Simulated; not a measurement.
# MgF2 (P4_2/mnm): B_Mg, q = +1, part 2 of 2

Wanted: the geometry of B_Mg at charge +1 in MgF2 (P4_2/mnm), and the states that it brings. We take a cell of 72 host atoms with 1 Mg taken out and 1 B put in.

Plane-wave PAW DFT, PBEsol; relaxation and single points of a defect supercell at fixed charge in a uniform background.

So far. Step 2 (Relaxing the atoms, PBEsol): Among the atoms that came to bonding distance: F28–B68 1.38 Å (from 2.00); F34–B68 1.46 Å (from 2.00); F54–B68 1.40 Å (from 2.00).

### 3. Single point

Level of this step: plane-wave PAW DFT, PBEsol; single point of a charged defect supercell on the structure relaxed with PBEsol; PAW set soft_1.

Defect states can disperse in a cell of this size, so the energy is taken again at a 2×2×2 shifted mesh, on the relaxed structure. This run also reports how far each state near the gap is spread.

The sampling is now a 2×2×2 shifted mesh.

qp1.point/input.yaml reads:

```yaml
crystal:
  checkpoint: "../qp1.relax.run"
  host: checkpoint
total_charge: 1
basis:
  ecutwfc: 420
  xc_grid: 2
hamiltonian:
  xc: pbesol
  pseudopotentials: { kind: paw, paw: { folder: soft_1 }, xc_functional: pbe }
kpoints:
  mp_grid: { grid: [2, 2, 2], shift: [0.5, 0.5, 0.5] }
scf:
  occupations: { method: fermi_dirac, width: 0.01 }
  max_iter: 100
output:
  forces: true
  eigenvalues: true
  charged_corrections:
    epsilon: [2.03, 2.03, 2.06]
    static_epsilon: [5.73, 5.73, 4.84]
    defect_position: [0.5, 0.5, 0.666667]
  eigenstates: { localisation: true }
  populations: true
  band_densities: [{ bands: [v1, v1] }, { bands: [c1, c1] }]
  write_density: true
  write_potential: true
  volumetric_format: npy
checkpoint:
  read: "../qp1.relax.run"
  write: "../qp1.point.run"
  compress: false
  write_wavefunctions: false
  write_every: 100000
```

Run with:

```sh
$ dft run input.yaml --threads 4 --pin off --max-ram 7536MiB --backend cpu --events-out ev --progress --plain --runs-dir out
```

Numbers of over 12 decimals in the logs are rounded to 6 here.

Log:

```text
[...]
crystal.checkpoint: the structure is that of <dir>, a `relax` run, at its step 14: its result, under pbesol at a charge of 1 e; 72 atoms read, 0 with a starting moment; crystal.structure_sha256 for this input is
[...]
Crystal: 72 atoms, lattice volume = 791.292 Å³
Basis set: ecut = 420 eV, 15483 PW (Γ), exchange–correlation on 128×128×128 points (8 copies of the dense FFT grid, shifted against one another)
Bands: 356, of which v1, the nominal top of the filled ones, is band 284 counted from 1 (283 counted from 0)
Symmetry: 1 space group operations
[...]
k-points: 4 of 8 (time reversal used)
[...]
iter 1 solved again at ethr=3.66e-8 eV; its pass at ethr=3.10e-3 eV (dr2=2.08e-4 eV) is discarded
[...]
SCF iter   3: F=-82672.378628 eV  HF=-82672.378628 eV  |F-HF|=9.84e-9  |Δ(HF+E_count)|=   5.06e-7  Δρ=2.44e-6  dr2=2.34e-8  ethr=1.76e-11  ⟨swp⟩=12.2  Hψ=9653  notcnv=0
SCF 1 converged in 3 iterations: F = -82672.378628 eV  dr2 = 2.34e-8
[...]
SCF converged after 3 iterations
Free energy (F): -82672.378628 eV
[...]
Internal energy: -82672.378628 eV  (E = F + TS)
E sigma→0 (E₀):  -82672.378628 eV
Fermi energy:    6.087564 eV
[...]
--- Forces (eV/Å), atoms counted from 1 ---
  atom   1  Mg    -0.00016133    -0.00012018    -0.00149548
  atom   2  Mg     0.00020071    -0.00024409     0.00041203
  [... 12 atoms left out ...]
  atom  15  F      0.00100280    -0.00071866    -0.00091333
  [... 12 atoms left out ...]
  atom  28  F     -0.00387320     0.00118783    -0.00604433
  [... 5 atoms left out ...]
  atom  34  F     -0.00533995     0.00251170     0.00148941
  atom  35  F     -0.00089894     0.00043031     0.00031733
  [... 12 atoms left out ...]
  atom  48  F     -0.00026236    -0.00134671    -0.00043887
  [... 5 atoms left out ...]
  atom  54  F     -0.00169230    -0.00052876    -0.00052906
  [... 1 atom left out ...]
  atom  56  Mg     0.00057418     0.00050743    -0.00206303
  [... 5 atoms left out ...]
  atom  62  Mg    -0.00092069     0.00124400    -0.00216275
  [... 5 atoms left out ...]
  atom  68  B      0.01033571    -0.00468374     0.01095268
  [... 2 atoms left out ...]
  atom  71  F     -0.00321549    -0.00297465    -0.00251019
  [... 1 atom left out ...]
  max |Σ_I F_I| component: 3.18e-5 eV/Å
[...]
F Makov-Payne    = n/a  (the rows are of the electrons' constant alone; dft place-levels tells what screens the charge)
[...]
--- Band table (eV) ---
[...]
[... further k-points left out ...]
--- Löwdin populations: 72 sites ---
  site symbol       q [e]
     0     Mg      8.3421
     1     Mg      8.3412
  [... 12 atoms left out ...]
    14      F      7.7751
  [... 12 atoms left out ...]
    27      F      7.3339
  [... 5 atoms left out ...]
    33      F      7.4167
    34      F      7.7731
  [... 12 atoms left out ...]
    47      F      7.7789
  [... 5 atoms left out ...]
    53      F      7.3499
  [... 1 atom left out ...]
    55     Mg      8.3288
  [... 5 atoms left out ...]
    61     Mg      8.3321
  [... 5 atoms left out ...]
    67      B      2.1187
  [... 2 atoms left out ...]
    70      F      7.4007
  [... 1 atom left out ...]
  spilling = 0.004403 (of n_electrons = 568.000000)
--- Band densities, each state counted as filled ---
  window                                       electrons  max residual (eV)  cut levels
  bands: [v1, v1]                               2.000000             3.0e-9           0
  bands: [c1, c1]                               2.000000             3.2e-4           0
```

Run time: 93 s. Hardware: 4 threads of Arm Neoverse V1, shared host; peak memory 4.8 GiB.

The column dr2 measures how far the density is from self-consistency, as an energy; F and HF (Harris–Foulkes) agree once it is small.

Under PBEsol at a 2×2×2 shifted mesh the largest force component on this structure is 0.01 eV/Å.

States next to the filling edge at the first k-point, on the run's own zero (eigenstates.tsv). The participation number counts the atoms that a state is spread over, of 72; bands count from 0.

```
spin  band  energy (eV)  occupation  participation  largest share on  share
both   278        1.979        2.00            3.4               F15   0.52
both   279        2.015        2.00           19.7               F17   0.14
both   280        2.316        2.00            2.1               F48   0.68
both   281        2.454        2.00            2.9               F48   0.56
both   282        2.560        2.00            2.3               F15   0.63
both   283        2.756        2.00            1.6               F15   0.78
both   284        9.418        0.00           61.8              Mg56   0.04
both   285       10.460        0.00           38.1              Mg49   0.06
both   286       10.631        0.00           54.3              Mg56   0.04
both   287       10.850        0.00           57.0               F21   0.03
both   288       11.470        0.00           51.5              Mg25   0.05
```

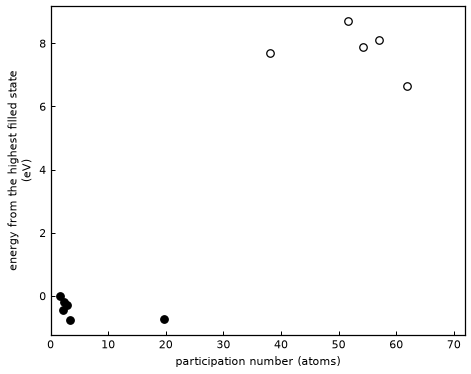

States next to the filling edge at the first k-point: energy against spread. Filled marks are occupied, open marks empty.

Under PBEsol at the first k-point of a 2×2×2 shifted mesh, the highest filled state is spread over 2 of 72 atoms, and the lowest empty one, 6.66 eV above it, is spread over 62 of 72 atoms.

Valence electrons by atom (Löwdin), nearest atoms first, with the excess over far atoms of the same element, which can also hold differences between inequivalent host sites (the log counts sites from 0):

```
atom  distance from the centre (Å)  electrons  excess
 B68                          0.68      2.119       -
 F28                          1.23      7.334  -0.441
 F54                          1.26      7.350  -0.425
 F71                          1.92      7.401  -0.374
 F34                          1.93      7.417  -0.358
 F15                          2.16      7.775   0.001
 F48                          2.23      7.779   0.004
Mg62                          3.06      8.332  -0.010
```

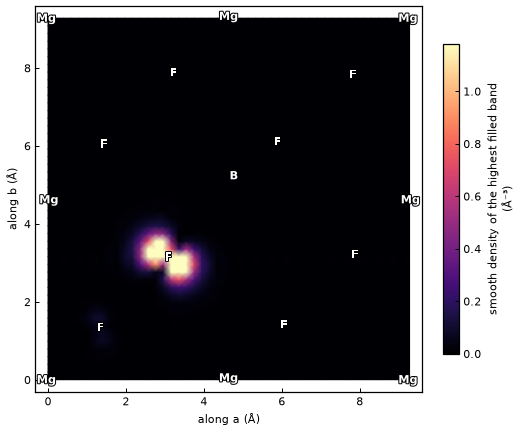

Smooth density of the highest filled band in the ab plane at fractional z = 0.667, through the centre, with atoms of Mg and F and B within 0.45 Å of it.

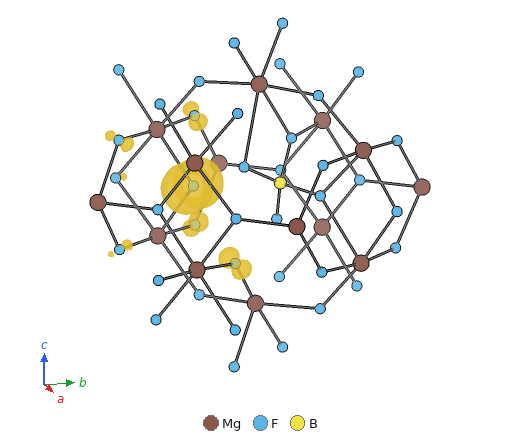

Surface of smooth density of the highest filled band = 0.095 Å⁻³, which holds about 70 % of the integral of its size. Atoms within 5.5 Å of the centre are drawn.

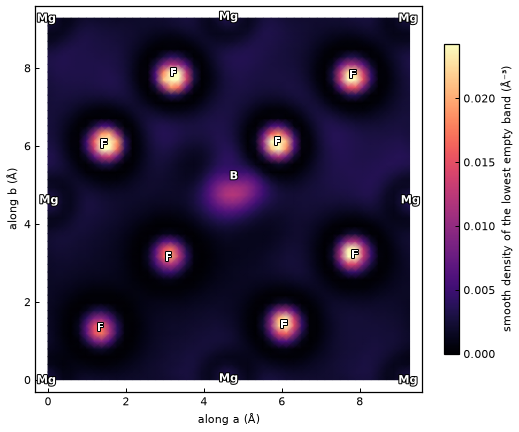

Smooth density of the lowest empty band in the ab plane at fractional z = 0.667, through the centre, with atoms of Mg and F and B within 0.45 Å of it.

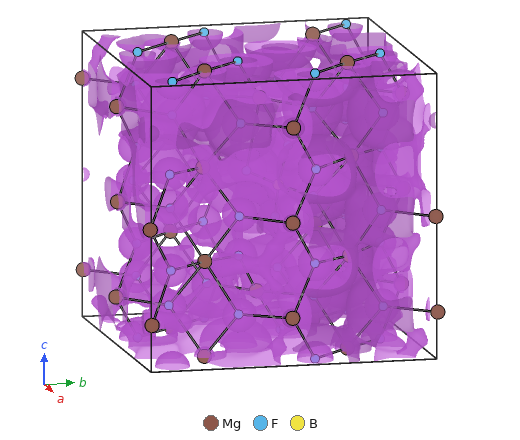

Surface of smooth density of the lowest empty band = 0.0022 Å⁻³, which holds about 70 % of the integral of its size.

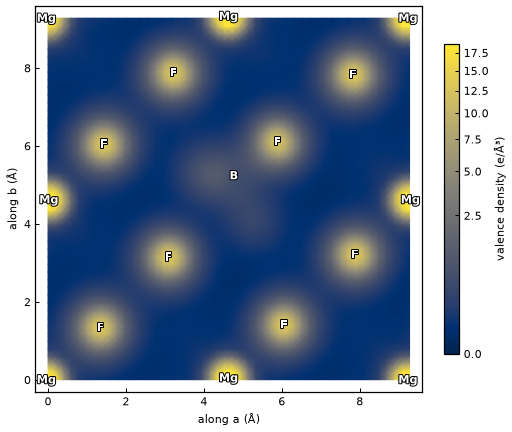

Valence density in the ab plane at fractional z = 0.667, through the centre, with atoms of Mg and F and B within 0.45 Å of it. It is the smooth field of the valence electrons, not physical close to the nuclei. The colour scale is stretched toward low values.

From the caveats of place-levels on the PBEsol run of this state at a 2×2×2 shifted mesh, each cut to its opening words:

- charge +1: it parts from the run at its places by a charge that spreads by about 3.5 Å along one vector (1.6 Å or more is wide), by its potential at epsilon [2.03, 2.03, [...]
- charge +1: its alignment with the host at atomic sites is doubtful: the mean over the far sites moves by +0.0699 eV from their farther parts to their nearer, more than [...]
- charge +1: the far atoms show a dipole or second moment of the defect's charge, for which the correction takes or leaves out 0.081 eV: further moments aren't read, and [...]
- charge +1: its displacements don't fall off away from the defect: farther atoms stand 0.044 Å off the host's places

### 4. What came out

| Item | Value |
| --- | --- |
| charge | +1 |
| total moment | none, the run has no spin polarisation |
| energy gained in the first finished relaxation of this state as set up | 6.29 eV, from the randomly displaced start |
| largest displacement from the ideal sites | 0.80 Å |
| neighbours of B68 | F 1.38, F 1.40, F 1.44, F 1.46, F 2.69, F 2.71 Å |
| move of B68 off its site | 0.68 Å |
| highest filled state at the first k-point | spread over 2 of 72 atoms |
| lowest empty state at the first k-point | 6.66 eV above it, spread over 62 of 72 atoms |

At charge +1 the cell relaxes by 6.29 eV from its start (a figure that depends in part on that start) in its first finished relaxation; after the last one (PBEsol) atoms stand up to 0.80 Å from the ideal sites; at the first k-point the highest filled state is spread over 2 of 72 atoms and the lowest empty one lies 6.66 eV above it. place-levels (PBEsol) holds charge +1 at 0 μB, and puts (+1/0) at 6.26 eV above the valence top, with a gap of 6.89 eV. The energy fell by 6.293 eV from the randomly displaced start; against the sites as typed, F28 ends farthest off, by 0.80 Å, once the mean shift is taken out. B68 ends 0.68 Å from where it was put, so the defect's name tells the start alone. Against a neutral run at the same places, place-levels reads the difference in charge as wide (3.49 Å where it is widest against the cell, wide from 1.59 Å); the carrier so read can be that of either run. Limits: PBEsol makes the gap too small and tends to spread out bound carriers.

[Logs are printed without paths, hosts, clocks, repeated set-up lines and the standing remarks that a program may print on its own settings, such as how far it seeks lower states.]

[Hosts, paths, dates, database ids (printed as entryN), source tags and the programs' standing remarks are cut or masked in the printed files.]

[A defect's name tells the site on which it was built; relaxed atoms can leave that site.]

[For some hosts the program warned that the k-mesh of the response run may be too coarse for force constants and the static dielectric constant; such warnings are not shown here.]
